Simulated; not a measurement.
# AlN (triplet): correlated methods under varied settings at distance Al1–N2 = 4.930 Å

What do other methods and options give for AlN (triplet) at this geometry, and how long do they take?

Method: the settings change from run to run; program: unnamed code, Gaussian basis.

19 further runs of the same task are left out: 2 for a known fault of the program, 11 that didn't finish, 6 set aside as unsound or not needed.

**1. The system**

The geometry derives from a PBE0/def2-TZVP stationary point (not a proven minimum). One bond is set to the value named and the two fragments are kept rigid.

2 atoms, charge 0, spin multiplicity 3.

Atoms are counted from 1 here; the program's logs count them from 0.

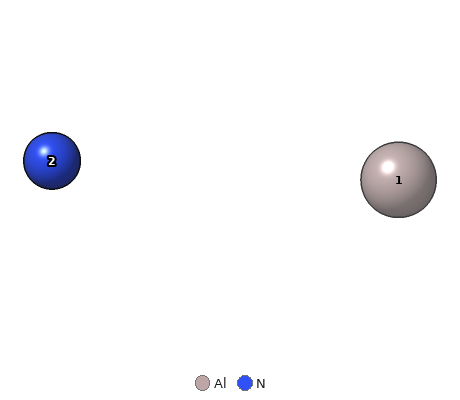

The geometry (aluminium light grey, nitrogen blue); atoms are numbered from 1 in the order of the file.

**2. CCSDT on UHF/6-31G**

The input, in.yaml:

```yaml
crystal:
  periodic: [false, false, false]
  atoms:
    - {symbol: Al, position_ang: [0.000000, 0.000000, 0.000000]}
    - {symbol: N, position_ang: [0.000000, 0.000000, 4.930000]}
basis:
  gaussian: {orbitals: 6-31G}
magnetization: {spin_polarized: true, initial_magnetization: 2}
correlation: {method: ccsdt, electrons: valence}
scf: {lower_state_search: full}
```

Run with:

```sh
$ dft run in.yaml --threads 1 --pin off --events-out ev --progress --plain --max-ram 2393MiB
```

Output, shortened:

```text
Functional definition: HF
  name "HF"
  cite "Fock, Z. Phys. 61, 126 (1930) doi:10.1007/BF01340294"
  parent pbe
[...]
427 factors; integrals over basis functions are off by at most 1.2e-7 eV
[...]
mean field -8061.08170221 eV, -296.2392885588 hartree, gradient 5.0e-10 eV, S^2 3.004700; 23 other end points of the search recorded, 0 dependent functions left out
determinant -8061.08170221 eV, -296.2392885588 hartree, with singles and doubles -8062.80168335 eV, -296.3024966997 hartree
determinant -8061.08016725 eV, -296.2392321500 hartree, with singles and doubles -8062.80317199 eV, -296.3025514065 hartree
determinant -8059.09199709 eV, -296.1661682442 hartree, with singles and doubles -8061.86750590 eV, -296.2681663118 hartree
determinant -8059.08965355 eV, -296.1660821208 hartree, with singles and doubles -8059.37865131 eV, -296.1767025926 hartree
determinant -8059.08801449 eV, -296.1660218865 hartree, with singles and doubles -8060.48247620 eV, -296.2172674090 hartree
determinant -8059.08800301 eV, -296.1660214645 hartree, with singles and doubles -8060.45704438 eV, -296.2163328069 hartree
determinant -8059.08772131 eV, -296.1660111123 hartree, with singles and doubles -8059.26568481 eV, -296.1725511502 hartree
determinant -8059.08770941 eV, -296.1660106749 hartree, with singles and doubles -8059.17597442 eV, -296.1692543542 hartree
determinant -8059.07635072 eV, -296.1655932507 hartree, with singles and doubles -8058.36602233 eV, -296.1394891641 hartree
determinant -8061.08170221 eV, -296.2392885588 hartree, with singles and doubles -8062.80169058 eV, -296.3024969654 hartree
determinant -8061.08016725 eV, -296.2392321500 hartree, with singles and doubles -8062.80297993 eV, -296.3025443484 hartree
6 core orbitals not correlated: weight in the atoms' cores, before any rotation towards them, 1.000 or more for the frozen orbitals, at most 0.000 for the correlated occupied ones
reference -8061.08016725 eV, -296.2392321500 hartree; 5, 3 occupied and 11, 13 virtual orbitals, 427 factors
second order -1.19280585 eV of doubles, -0.00000000 eV of singles
cycle   1  -1.52585577 eV  change   -3.3e-1 eV  update   6.1e-2
[...]
cycle  53  -1.73546080 eV  change    3.4e-9 eV  update   7.1e-7
Total energy: -8062.81562804 eV, -296.3030091579 hartree
```

Wall time 4.4 s (1 thread of Arm Neoverse V1, shared host).

From the report: ⟨S²⟩ of the determinant 3.002 (pure triplet: 2.00); correlation -1.7355 eV; T1 0.010; largest double amplitude 0.18. The determinant is far from a pure spin state, so its energy mixes those of several spin states (harmless only where they are near-degenerate, as at dissociation).

**3. MP2 on ROHF/6-31++G****

The input, in.yaml:

```yaml
crystal:
  periodic: [false, false, false]
  atoms:
    - {symbol: Al, position_ang: [0.000000, 0.000000, 0.000000]}
    - {symbol: N, position_ang: [0.000000, 0.000000, 4.930000]}
basis:
  gaussian: {orbitals: "6-31++G**"}
magnetization: {spin_polarized: false, initial_magnetization: 2}
correlation: {method: mp2, electrons: all}
```

The command is unchanged.

Output, shortened:

```text
Functional definition: HF
  name "HF"
  cite "Fock, Z. Phys. 61, 126 (1930) doi:10.1007/BF01340294"
  parent pbe
[...]
354 factors; integrals over basis functions are off by at most 4.7e-4 eV
[...]
mean field -8057.33620025 eV, -296.1016439004 hartree, gradient 3.4e-6 eV, S^2 2.000000; 39 other end points of the search recorded, 0 dependent functions left out
[...]
unrestricted determinant -8061.20636946 eV, -296.2438699959 hartree, S^2 3.0141
reference -8057.33620025 eV, -296.1016439004 hartree; 11, 9 occupied and 31, 33 virtual orbitals, 354 factors
second order -3.52724790 eV of doubles, -0.10743824 eV of singles
WARN: the method's energy lies above the unrestricted determinant's, so it is not that of the lowest state
Total energy: -8060.97088639 eV, -296.2352161526 hartree
```

It took 3.3 s on 1 thread of Arm Neoverse V1, shared host.

The report marks this result as in doubt.

**4. MRCISD+Q(relaxed)(8,6)/6-31G**

The input, in.yaml:

```yaml
crystal:
  periodic: [false, false, false]
  atoms:
    - {symbol: Al, position_ang: [0.000000, 0.000000, 0.000000]}
    - {symbol: N, position_ang: [0.000000, 0.000000, 4.930000]}
basis:
  gaussian: {orbitals: 6-31G}
magnetization: {spin_polarized: false, initial_magnetization: 2}
correlation: {method: fic_mrcisd_q_relaxed, electrons: outside_noble_gas, active_space: {window: {electrons: 8, orbitals: 6}}}
accuracy: high
scf: {lower_state_search: full}
```

The command is unchanged.

Output:

```text
Functional definition: HF
  name "HF"
  cite "Fock, Z. Phys. 61, 126 (1930) doi:10.1007/BF01340294"
  parent pbe
  exchange = exact_x
  correlation = 0
434 factors; integrals over basis functions are off by at most 3.2e-9 eV
mean field evaluation 1: about -8054.5164 eV, gradient 1.8e1 eV
mean field evaluation 2: about -8054.5170 eV, gradient 1.8e1 eV
mean field evaluation 4: about -8054.4968 eV, gradient 1.8e1 eV
mean field evaluation 8: about -8056.5813 eV, gradient 3.3e-1 eV
mean field evaluation 16: about -8056.5830 eV, gradient 2.4e-7 eV
mean field evaluation 32: about -8057.2094 eV, gradient 6.1e-6 eV
mean field evaluation 64: about -8057.0877 eV, gradient 4.4e0 eV
mean field evaluation 96: about -8057.1924 eV, gradient 5.7e-4 eV
mean field evaluation 128: about -8057.2143 eV, gradient 3.4e-8 eV
mean field evaluation 160: about -8057.1551 eV, gradient 9.9e-1 eV
mean field evaluation 192: about -8057.2087 eV, gradient 4.5e-2 eV
mean field evaluation 224: about -8057.1872 eV, gradient 1.4e-1 eV
mean field evaluation 256: about -8057.1924 eV, gradient 1.8e-6 eV
mean field evaluation 288: about -8057.2057 eV, gradient 9.7e-4 eV
mean field evaluation 320: about -8057.1969 eV, gradient 1.5e-1 eV
mean field evaluation 352: about -8057.1830 eV, gradient 1.5e-1 eV
mean field evaluation 384: about -8057.2131 eV, gradient 1.3e-1 eV
mean field evaluation 416: about -8057.1829 eV, gradient 7.2e-1 eV
mean field evaluation 448: about -8057.1858 eV, gradient 8.6e-1 eV
mean field evaluation 480: about -8057.1851 eV, gradient 1.9e-2 eV
mean field evaluation 512: about -8056.7028 eV, gradient 8.6e0 eV
mean field evaluation 544: about -8057.1894 eV, gradient 4.7e-1 eV
mean field evaluation 576: about -8057.1789 eV, gradient 1.3e-2 eV
mean field evaluation 608: about -8054.0453 eV, gradient 1.5e1 eV
mean field evaluation 640: about -8057.1783 eV, gradient 1.7e-8 eV
mean field evaluation 672: about -8057.1722 eV, gradient 1.9e0 eV
mean field evaluation 704: about -8057.0439 eV, gradient 4.3e0 eV
mean field -8057.21428182 eV, -296.0971634809 hartree, gradient 3.4e-8 eV, S^2 2.000000; 36 other end points of the search recorded, 0 dependent functions left out
reference -8057.21428182 eV, -296.0971634809 hartree; 11, 9 occupied and 11, 13 virtual orbitals, 434 factors
state -8061.00354765 eV, -296.2364164316 hartree
contracted CI cycle   1: correlation 0.00000000 eV, 0.0000000000 hartree, residual 8.95e0 eV
contracted CI cycle   2: correlation -1.65867365 eV, -0.0609551325 hartree, residual 1.38e0 eV
contracted CI cycle   3: correlation -1.72344712 eV, -0.0633355135 hartree, residual 7.62e-1 eV
contracted CI cycle   4: correlation -1.73624935 eV, -0.0638059868 hartree, residual 2.03e-1 eV
contracted CI cycle   5: correlation -1.73740169 eV, -0.0638483346 hartree, residual 8.32e-2 eV
contracted CI cycle   6: correlation -1.73755317 eV, -0.0638539014 hartree, residual 2.41e-2 eV
contracted CI cycle   7: correlation -1.73756847 eV, -0.0638544634 hartree, residual 6.97e-3 eV
contracted CI cycle   8: correlation -1.73756952 eV, -0.0638545020 hartree, residual 2.43e-3 eV
contracted CI cycle   9: correlation -1.73756964 eV, -0.0638545067 hartree, residual 7.97e-4 eV
contracted CI cycle  10: correlation -1.73756966 eV, -0.0638545072 hartree, residual 3.00e-4 eV
contracted CI cycle  11: correlation -1.73756966 eV, -0.0638545073 hartree, residual 1.15e-4 eV
contracted CI cycle  12: correlation -1.73756966 eV, -0.0638545073 hartree, residual 7.42e-5 eV
contracted CI cycle  13: correlation -1.73756966 eV, -0.0638545073 hartree, residual 3.20e-5 eV
contracted CI cycle  14: correlation -1.73756966 eV, -0.0638545073 hartree, residual 1.46e-5 eV
contracted CI cycle  15: correlation -1.73756966 eV, -0.0638545073 hartree, residual 5.78e-6 eV
state -8061.00354765 eV, -296.2364164316 hartree; corrected -8062.84605426 eV, -296.3041273006 hartree
state -8057.56039987 eV, -296.1098830845 hartree
contracted CI cycle   1: correlation 0.00000000 eV, 0.0000000000 hartree, residual 9.92e0 eV
contracted CI cycle   2: correlation -1.86017794 eV, -0.0683602785 hartree, residual 2.13e0 eV
contracted CI cycle   3: correlation -1.97623951 eV, -0.0726254624 hartree, residual 7.18e-1 eV
contracted CI cycle   4: correlation -1.99250313 eV, -0.0732231394 hartree, residual 4.57e-1 eV
contracted CI cycle   5: correlation -2.01157149 eV, -0.0739238889 hartree, residual 6.64e-1 eV
contracted CI cycle   6: correlation -2.04970096 eV, -0.0753251208 hartree, residual 7.33e-1 eV
contracted CI cycle   7: correlation -2.06924815 eV, -0.0760434668 hartree, residual 3.59e-1 eV
contracted CI cycle   8: correlation -2.07264066 eV, -0.0761681395 hartree, residual 1.53e-1 eV
contracted CI cycle   9: correlation -2.07400176 eV, -0.0762181589 hartree, residual 1.17e-1 eV
contracted CI cycle  10: correlation -2.07458412 eV, -0.0762395601 hartree, residual 9.22e-2 eV
contracted CI cycle  11: correlation -2.07544131 eV, -0.0762710612 hartree, residual 1.64e-1 eV
contracted CI cycle  12: correlation -2.07180587 eV, -0.0761374615 hartree, residual 3.00e-1 eV
contracted CI cycle  13: correlation -2.07297122 eV, -0.0761802874 hartree, residual 7.34e-2 eV
contracted CI cycle  14: correlation -2.07310746 eV, -0.0761852940 hartree, residual 2.65e-2 eV
contracted CI cycle  15: correlation -2.07316041 eV, -0.0761872398 hartree, residual 3.03e-2 eV
contracted CI cycle  16: correlation -2.07320758 eV, -0.0761889733 hartree, residual 2.60e-2 eV
contracted CI cycle  17: correlation -2.07323389 eV, -0.0761899403 hartree, residual 1.74e-2 eV
contracted CI cycle  18: correlation -2.07324486 eV, -0.0761903434 hartree, residual 1.09e-2 eV
contracted CI cycle  19: correlation -2.07324993 eV, -0.0761905298 hartree, residual 6.69e-3 eV
contracted CI cycle  20: correlation -2.07325234 eV, -0.0761906181 hartree, residual 5.11e-3 eV
contracted CI cycle  21: correlation -2.07325355 eV, -0.0761906627 hartree, residual 3.47e-3 eV
contracted CI cycle  22: correlation -2.07325411 eV, -0.0761906832 hartree, residual 3.17e-3 eV
contracted CI cycle  23: correlation -2.07325477 eV, -0.0761907076 hartree, residual 3.20e-3 eV
contracted CI cycle  24: correlation -2.07325515 eV, -0.0761907216 hartree, residual 1.50e-3 eV
contracted CI cycle  25: correlation -2.07325521 eV, -0.0761907236 hartree, residual 6.74e-4 eV
contracted CI cycle  26: correlation -2.07325522 eV, -0.0761907242 hartree, residual 4.16e-4 eV
contracted CI cycle  27: correlation -2.07325523 eV, -0.0761907245 hartree, residual 2.94e-4 eV
contracted CI cycle  28: correlation -2.07325524 eV, -0.0761907247 hartree, residual 3.20e-4 eV
contracted CI cycle  29: correlation -2.07325526 eV, -0.0761907254 hartree, residual 9.88e-4 eV
contracted CI cycle  30: correlation -2.07325521 eV, -0.0761907235 hartree, residual 9.24e-4 eV
contracted CI cycle  31: correlation -2.07325522 eV, -0.0761907241 hartree, residual 3.30e-4 eV
contracted CI cycle  32: correlation -2.07325523 eV, -0.0761907242 hartree, residual 1.78e-4 eV
contracted CI cycle  33: correlation -2.07325523 eV, -0.0761907243 hartree, residual 9.30e-5 eV
contracted CI cycle  34: correlation -2.07325523 eV, -0.0761907243 hartree, residual 6.24e-5 eV
contracted CI cycle  35: correlation -2.07325523 eV, -0.0761907243 hartree, residual 5.91e-5 eV
contracted CI cycle  36: correlation -2.07325523 eV, -0.0761907243 hartree, residual 4.24e-5 eV
contracted CI cycle  37: correlation -2.07325523 eV, -0.0761907243 hartree, residual 2.48e-5 eV
contracted CI cycle  38: correlation -2.07325523 eV, -0.0761907243 hartree, residual 1.51e-5 eV
contracted CI cycle  39: correlation -2.07325523 eV, -0.0761907243 hartree, residual 1.08e-5 eV
contracted CI cycle  40: correlation -2.07325523 eV, -0.0761907243 hartree, residual 8.69e-6 eV
contracted CI cycle  41: correlation -2.07325523 eV, -0.0761907243 hartree, residual 6.73e-6 eV
contracted CI cycle  42: correlation -2.07325523 eV, -0.0761907243 hartree, residual 3.43e-6 eV
contracted CI cycle  43: correlation -2.07325523 eV, -0.0761907243 hartree, residual 1.48e-6 eV
contracted CI cycle  44: correlation -2.07325523 eV, -0.0761907243 hartree, residual 7.03e-7 eV
contracted CI cycle  45: correlation -2.07325523 eV, -0.0761907243 hartree, residual 4.81e-7 eV
contracted CI cycle  46: correlation -2.07325523 eV, -0.0761907243 hartree, residual 7.52e-7 eV
contracted CI cycle  47: correlation -2.07325523 eV, -0.0761907243 hartree, residual 3.04e-5 eV
contracted CI cycle  48: correlation -2.07325523 eV, -0.0761907243 hartree, residual 7.25e-7 eV
contracted CI cycle  49: correlation -2.07325523 eV, -0.0761907243 hartree, residual 2.57e-7 eV
contracted CI cycle  50: correlation -2.07325523 eV, -0.0761907243 hartree, residual 1.85e-7 eV
contracted CI cycle  51: correlation -2.07325523 eV, -0.0761907243 hartree, residual 1.90e-7 eV
contracted CI cycle  52: correlation -2.07325523 eV, -0.0761907243 hartree, residual 1.77e-7 eV
contracted CI cycle  53: correlation -2.07325523 eV, -0.0761907243 hartree, residual 1.06e-7 eV
state -8057.56039987 eV, -296.1098830845 hartree; corrected -8059.92150178 eV, -296.1966519795 hartree
state -8061.00354765 eV, -296.2364164316 hartree; corrected -8062.84605426 eV, -296.3041273006 hartree
state -8057.55584506 eV, -296.1097156986 hartree
contracted CI cycle   1: correlation 0.00000000 eV, 0.0000000000 hartree, residual 9.90e0 eV
contracted CI cycle   2: correlation -1.85714719 eV, -0.0682489005 hartree, residual 2.12e0 eV
contracted CI cycle   3: correlation -1.97239471 eV, -0.0724841685 hartree, residual 6.09e-1 eV
contracted CI cycle   4: correlation -1.98644097 eV, -0.0730003594 hartree, residual 4.41e-1 eV
contracted CI cycle   5: correlation -2.00546018 eV, -0.0736993023 hartree, residual 6.82e-1 eV
contracted CI cycle   6: correlation -2.04922285 eV, -0.0753075508 hartree, residual 7.63e-1 eV
contracted CI cycle   7: correlation -2.06754436 eV, -0.0759808537 hartree, residual 2.25e-1 eV
contracted CI cycle   8: correlation -2.06872016 eV, -0.0760240637 hartree, residual 1.02e-1 eV
contracted CI cycle   9: correlation -2.06914411 eV, -0.0760396434 hartree, residual 6.58e-2 eV
contracted CI cycle  10: correlation -2.07010946 eV, -0.0760751196 hartree, residual 2.09e-1 eV
contracted CI cycle  11: correlation -2.06598346 eV, -0.0759234917 hartree, residual 2.96e-1 eV
contracted CI cycle  12: correlation -2.06763317 eV, -0.0759841175 hartree, residual 9.15e-2 eV
contracted CI cycle  13: correlation -2.06798085 eV, -0.0759968946 hartree, residual 5.58e-2 eV
contracted CI cycle  14: correlation -2.06810374 eV, -0.0760014108 hartree, residual 2.54e-2 eV
contracted CI cycle  15: correlation -2.06813741 eV, -0.0760026478 hartree, residual 1.75e-2 eV
contracted CI cycle  16: correlation -2.06815745 eV, -0.0760033846 hartree, residual 1.52e-2 eV
contracted CI cycle  17: correlation -2.06817231 eV, -0.0760039307 hartree, residual 1.30e-2 eV
contracted CI cycle  18: correlation -2.06818097 eV, -0.0760042488 hartree, residual 1.00e-2 eV
contracted CI cycle  19: correlation -2.06818624 eV, -0.0760044424 hartree, residual 6.94e-3 eV
contracted CI cycle  20: correlation -2.06818859 eV, -0.0760045288 hartree, residual 5.80e-3 eV
contracted CI cycle  21: correlation -2.06818990 eV, -0.0760045771 hartree, residual 3.51e-3 eV
contracted CI cycle  22: correlation -2.06819036 eV, -0.0760045938 hartree, residual 1.95e-3 eV
contracted CI cycle  23: correlation -2.06819061 eV, -0.0760046029 hartree, residual 1.79e-3 eV
contracted CI cycle  24: correlation -2.06819084 eV, -0.0760046115 hartree, residual 1.99e-3 eV
contracted CI cycle  25: correlation -2.06819127 eV, -0.0760046274 hartree, residual 4.27e-3 eV
contracted CI cycle  26: correlation -2.06818959 eV, -0.0760045654 hartree, residual 6.06e-3 eV
contracted CI cycle  27: correlation -2.06819021 eV, -0.0760045882 hartree, residual 1.66e-3 eV
contracted CI cycle  28: correlation -2.06819031 eV, -0.0760045919 hartree, residual 9.67e-4 eV
contracted CI cycle  29: correlation -2.06819035 eV, -0.0760045936 hartree, residual 8.05e-4 eV
contracted CI cycle  30: correlation -2.06819039 eV, -0.0760045948 hartree, residual 5.37e-4 eV
contracted CI cycle  31: correlation -2.06819040 eV, -0.0760045953 hartree, residual 3.32e-4 eV
contracted CI cycle  32: correlation -2.06819040 eV, -0.0760045954 hartree, residual 2.03e-4 eV
contracted CI cycle  33: correlation -2.06819040 eV, -0.0760045955 hartree, residual 1.03e-4 eV
contracted CI cycle  34: correlation -2.06819040 eV, -0.0760045955 hartree, residual 4.65e-5 eV
contracted CI cycle  35: correlation -2.06819040 eV, -0.0760045955 hartree, residual 3.43e-5 eV
contracted CI cycle  36: correlation -2.06819040 eV, -0.0760045955 hartree, residual 3.50e-5 eV
contracted CI cycle  37: correlation -2.06819040 eV, -0.0760045955 hartree, residual 3.34e-5 eV
contracted CI cycle  38: correlation -2.06819040 eV, -0.0760045955 hartree, residual 3.41e-5 eV
contracted CI cycle  39: correlation -2.06819040 eV, -0.0760045955 hartree, residual 5.30e-5 eV
contracted CI cycle  40: correlation -2.06819041 eV, -0.0760045958 hartree, residual 2.02e-3 eV
contracted CI cycle  41: correlation -2.06819040 eV, -0.0760045955 hartree, residual 5.54e-5 eV
contracted CI cycle  42: correlation -2.06819040 eV, -0.0760045955 hartree, residual 1.91e-5 eV
contracted CI cycle  43: correlation -2.06819040 eV, -0.0760045955 hartree, residual 8.51e-6 eV
contracted CI cycle  44: correlation -2.06819040 eV, -0.0760045955 hartree, residual 2.88e-6 eV
contracted CI cycle  45: correlation -2.06819040 eV, -0.0760045955 hartree, residual 1.31e-6 eV
contracted CI cycle  46: correlation -2.06819040 eV, -0.0760045955 hartree, residual 6.39e-7 eV
state -8057.55584506 eV, -296.1097156986 hartree; corrected -8059.91397763 eV, -296.1963754719 hartree
state -8061.00354765 eV, -296.2364164316 hartree; corrected -8062.84605426 eV, -296.3041273006 hartree
Total energy: -8062.84605426 eV, -296.3041273006 hartree
```

Run time: 6.5 s. Hardware: 1 thread of Arm Neoverse V1, shared host.

From the report: 44 determinants; active occupations 2.00, 2.00, 1.08, 1.00, 1.00, 0.92.

**5. BCCD on UHF/def2-mTZVP**

The input, in.yaml:

```yaml
crystal:
  periodic: [false, false, false]
  atoms:
    - {symbol: Al, position_ang: [0.000000, 0.000000, 0.000000]}
    - {symbol: N, position_ang: [0.000000, 0.000000, 4.930000]}
basis:
  gaussian: {orbitals: def2-mTZVP}
magnetization: {spin_polarized: true, initial_magnetization: 2}
correlation: {method: bccd, electrons: all}
accuracy: high
scf: {lower_state_search: off}
```

Same command.

Output, shortened:

```text
Functional definition: HF
  name "HF"
  cite "Fock, Z. Phys. 61, 126 (1930) doi:10.1007/BF01340294"
  parent pbe
[...]
562 factors; integrals over basis functions are off by at most 3.4e-9 eV
[...]
mean field -8062.03200616 eV, -296.2742115849 hartree, gradient 8.8e-8 eV, S^2 3.007923; 0 other end points of the search recorded, 0 dependent functions left out
reference -8062.03200616 eV, -296.2742115849 hartree; 11, 9 occupied and 30, 32 virtual orbitals, 562 factors
second order -5.26889375 eV of doubles, -0.00000000 eV of singles
cycle   1  -5.85909516 eV  change   -5.9e-1 eV  update   6.1e-2
[...]
cycle  35  -6.09704980 eV  change   4.9e-10 eV  update   1.5e-9
Total energy: -8068.12905596 eV, -296.4982740322 hartree
Checks for a lower state left out: stability, starts, cluster_reference, orbital_swaps, neighbouring_geometries, increment
```

Wall time 3.4 s (1 thread of Arm Neoverse V1, shared host).

From the report: ⟨S²⟩ of the determinant 3.008 (pure triplet: 2.00); correlation -6.0970 eV; largest double amplitude 0.10. The determinant is far from a pure spin state, so its energy mixes those of several spin states (harmless only where they are near-degenerate, as at dissociation).

(Part 1 of 2 ends here.)
